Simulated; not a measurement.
Run report: SiH4, geometry relaxation

The run: geometry relaxation of SiH4. Method and program: RKS PBE0-D4/def2-TZVP.

Figures and captions count atoms from 1; the log counts them from 0 in places.

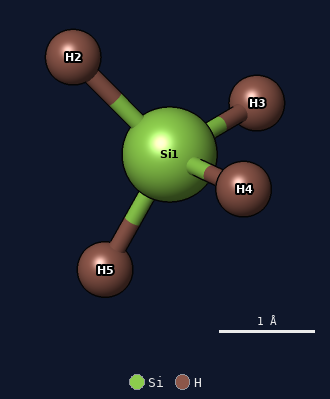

*The starting structure (ball-and-stick view, seen at a tilt; atoms are numbered from 1 in the order of the input).*

**Input file**
```yaml
crystal:
  periodic: [false, false, false]
  atoms:
    - {symbol: Si, position_ang: [2.885504, 0.180860, -0.852968]}
    - {symbol: H, position_ang: [1.697554, -0.706747, -0.920277]}
    - {symbol: H, position_ang: [2.448278, 1.599208, -0.818555]}
    - {symbol: H, position_ang: [3.665477, -0.126392, 0.373044]}
    - {symbol: H, position_ang: [3.740983, -0.041728, -2.047314]}
basis:
  gaussian: {orbitals: def2-TZVP}
hamiltonian: {xc: pbe0, dispersion: d4}
relax: {f_tol: 0.005, max_steps: 200}
```

Run on 4 CPU threads, shared host.

Run as:
```bash
dft run in.yaml --threads 4 --pin off --events-out ev --progress --plain --max-ram 66560MiB --backend cpu
```

**The program's output**
```
Functional definition: PBE0
  name "PBE0"
  cite "Adamo & Barone, J. Chem. Phys. 110, 6158 (1999) doi:10.1063/1.478522"
  cite "Perdew, Burke & Ernzerhof, Phys. Rev. Lett. 77, 3865 (1996) doi:10.1103/PhysRevLett.77.3865"
  parent pbe
  parameter a = 0.25
  parameter kappa = 0.804
  parameter beta = 0.06672455060314922
  exchange = (1 - a)*pbe_x(kappa = kappa, mu = beta*pi^2/3) + a*exact_x
  correlation = pbe_c(beta = beta)
444 factors; their error is unknown
mean field evaluation 1: about -7938.7881 eV, gradient 8.5e0 eV
mean field evaluation 2: about -7939.0065 eV, gradient 3.9e0 eV
mean field evaluation 4: about -7939.0511 eV, gradient 7.9e-2 eV
mean field evaluation 8: about -7939.0853 eV, gradient 4.2e-4 eV
mean field -7939.08534146 eV, -291.7560049934 hartree, gradient 5.8e-5 eV, S^2 0.000000; 0 other end points of the search recorded, 0 dependent functions left out
the calculation of the forces begins
reference -7939.08536776 eV, -291.7560059599 hartree; 9, 9 occupied and 52, 52 virtual orbitals, 444 factors
relax step   1: F+E_penalty+E_count = -7939.11992336 eV  Δ(F+E_penalty+E_count) = +0.000e0 eV  max|allowed force component| = 4.228e-2 eV/Å  Δτ_max = 0.0000 Å  (17 SCF iters, accepted)
these checks for a lower state are left out or cut short: starts, cluster_reference, orbital_swaps, neighbouring_geometries, increment
444 factors; their error is unknown
mean field evaluation 16: about -7939.0854 eV, gradient 1.4e-5 eV
mean field -7939.08539686 eV, -291.7560070294 hartree, gradient 1.4e-5 eV, S^2 0.000000; 0 other end points of the search recorded, 0 dependent functions left out
the calculation of the forces begins
reference -7939.08542316 eV, -291.7560079959 hartree; 9, 9 occupied and 52, 52 virtual orbitals, 444 factors
relax step   2: F+E_penalty+E_count = -7939.11997841 eV  Δ(F+E_penalty+E_count) = -5.504e-5 eV  max|allowed force component| = 6.332e-3 eV/Å  Δτ_max = 0.0023 Å  (17 SCF iters, accepted)
these checks for a lower state are left out or cut short: starts, cluster_reference, orbital_swaps, neighbouring_geometries, increment
444 factors; their error is unknown
mean field -7939.08540039 eV, -291.7560071590 hartree, gradient 2.6e-5 eV, S^2 0.000000; 0 other end points of the search recorded, 0 dependent functions left out
the calculation of the forces begins
reference -7939.08542669 eV, -291.7560081255 hartree; 9, 9 occupied and 52, 52 virtual orbitals, 444 factors
relax step   3: F+E_penalty+E_count = -7939.11998166 eV  Δ(F+E_penalty+E_count) = -3.254e-6 eV  max|allowed force component| = 1.745e-3 eV/Å  Δτ_max = 0.0007 Å  (14 SCF iters, accepted)
```

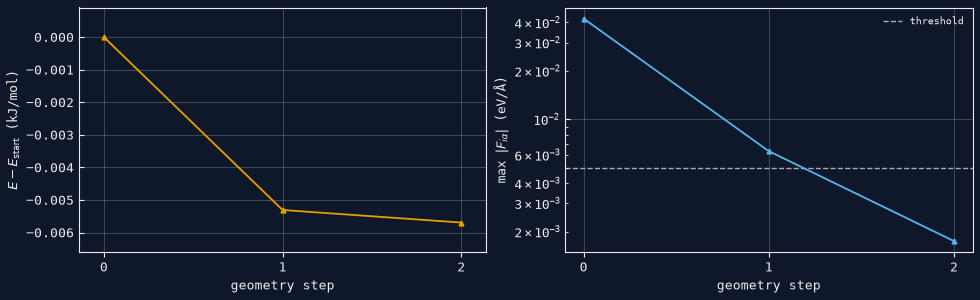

*Progress of the relaxation, step by step (the first geometry is step 0 here and step 1 in the log).*

No atom moves by more than 0.005 Å after the best rigid fit. Over 2 geometry steps the energy falls by 0.01 kJ/mol. The largest force component goes from 0.042 to 0.0017 eV/Å.

```
444 factors; their error is unknown
mean field -7939.08540039 eV, -291.7560071590 hartree, gradient 2.6e-5 eV, S^2 0.000000; 1 other end points of the search recorded, 0 dependent functions left out
the calculation of the forces begins
reference -7939.08542669 eV, -291.7560081255 hartree; 9, 9 occupied and 52, 52 virtual orbitals, 444 factors
Total energy: -7939.12000796 eV, -291.7572789637 hartree
Atom 0 at     2.887565     0.181040    -0.853215 Å, force    -0.000045     0.000013     0.000025 eV/Å
Atom 1 at     1.698421    -0.705260    -0.920720 Å, force    -0.001477    -0.001122    -0.000075 eV/Å
Atom 2 at     2.447022     1.598373    -0.817957 Å, force    -0.000510     0.001745     0.000027 eV/Å
Atom 3 at     3.664812    -0.126272     0.373814 Å, force     0.000963    -0.000381     0.001477 eV/Å
Atom 4 at     3.739977    -0.042680    -2.047992 Å, force     0.001069    -0.000256    -0.001454 eV/Å
Dipole moment:     0.000005     0.000000    -0.000001 e Å
```

**Trajectory as extended XYZ (Å, eV, eV/Å), 3 frames, from step=1 to step=3**
```
5
Properties=species:S:1:pos:R:3:forces:R:3 step=1 energy=-7939.11992
Si    2.8855    0.1809   -0.8530    0.0423  -0.0011  -0.0106
H     1.6976   -0.7067   -0.9203   -0.0049   0.0022  -0.0012
H     2.4483    1.5992   -0.8186   -0.0095  -0.0013   0.0026
H     3.6655   -0.1264    0.3730   -0.0104   0.0014  -0.0024
H     3.7410   -0.0417   -2.0473   -0.0175  -0.0012   0.0115
5
Properties=species:S:1:pos:R:3:forces:R:3 step=2 energy=-7939.11998
Si    2.8878    0.1811   -0.8532    0.0034  -0.0015  -0.0025
H     1.6986   -0.7049   -0.9208   -0.0021  -0.0027   0.0001
H     2.4466    1.5983   -0.8178    0.0016   0.0015  -0.0004
H     3.6648   -0.1263    0.3743   -0.0004   0.0008  -0.0035
H     3.7400   -0.0430   -2.0486   -0.0025   0.0019   0.0063
5
Properties=species:S:1:pos:R:3:forces:R:3 step=3 energy=-7939.11998
Si    2.8876    0.1810   -0.8532    0.0000   0.0000   0.0000
H     1.6984   -0.7053   -0.9207   -0.0015  -0.0011  -0.0001
H     2.4470    1.5984   -0.8180   -0.0005   0.0017   0.0000
H     3.6648   -0.1263    0.3738    0.0010  -0.0004   0.0015
H     3.7400   -0.0427   -2.0480    0.0011  -0.0003  -0.0015
```

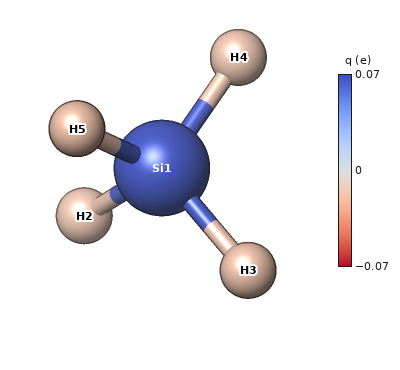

*Mulliken charges, as the colour of each atom (ball-and-stick view, seen at a tilt; atoms are numbered from 1 in the order of the input; Mulliken charges depend strongly on the basis).*

By element: Si +0.07 and H −0.02 e.

**Key numbers**

| quantity | value |
| --- | --- |
| outcome | converged |
| total energy | −7939.1200 eV |
| mean-field energy | −7939.0854 eV |
| dispersion energy | −0.0346 eV |
| SCF solution under orbital rotations | stable |
| largest force (length of the vector) at the end | 0.002 eV/Å |
| dipole moment | 0.00 D |
| wall time | 0.85 s (CPU time 2.4 s) |
| peak memory | 0.97 GiB |

Hardware: 4 threads of AMD EPYC 7R13. The machine was shared, and the program was a development build.
